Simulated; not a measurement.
# Magnetic order in a calculation of GaFe₃

GaFe₃ in the cubic space group Fm3̄m. Collinear spins, PBEsol. Red arrows stand for moments up, blue ones for moments down; the arrows' direction in space is only a way to draw them. Other atoms are drawn small. Thin lines mark a cell that repeats in the calculation.

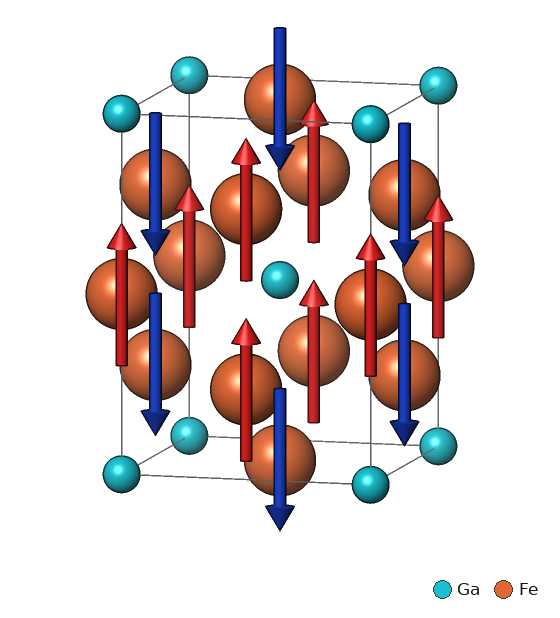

The Fe atoms carry 1.41 to 2.41 μB each, as the program attributes them to the atoms. Counted once each, as many moments point up as down, so the order is antiferromagnetic; the picture shows some atoms more than once. Whether this order is the lowest in energy takes runs of other orders to tell.

Measured cost: 69 s on 4 threads of Arm Neoverse V1, shared host (SCF, PBEsol, spin-polarised, GaFe3, 8 atoms, k-mesh 12×6×12, cutoff 420 eV).
